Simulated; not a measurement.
# SrPd₅: crystal structure

SrPd₅, hexagonal, space group P6/mmm (No. 191), with a = 5.360 Å and c = 4.358 Å. Cell and atoms were relaxed with PBEsol.

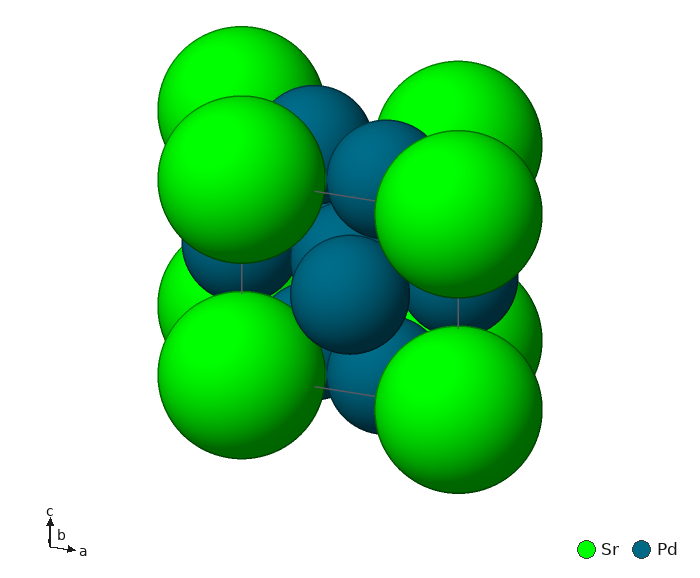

Balls are drawn so that nearest neighbours touch.

Around each Sr lie six Pd, 3.09 Å away. Of the 5 Pd atoms in the cell, 2 have six Pd and three Sr neighbours, six at 2.67 Å and three at 3.09 Å. The other 3 have eight Pd and four Sr neighbours, eight at 2.67–2.68 Å and four at 3.45 Å, at the corners of a distorted icosahedron.

The conventional cell holds 1 formula unit in 108.5 Å³, which makes a density of 9.49 g/cm³. The structure is taken as given: this run doesn't tell whether it is the form that the compound takes at room conditions.

Measured cost: 2.1 min on 1 thread of Intel Xeon Platinum 8375C at 2.90GHz (Ice Lake), shared host (cell relaxation, PBEsol, SrPd5, 6 atoms, k-mesh 8×8×9, cutoff 420 eV).
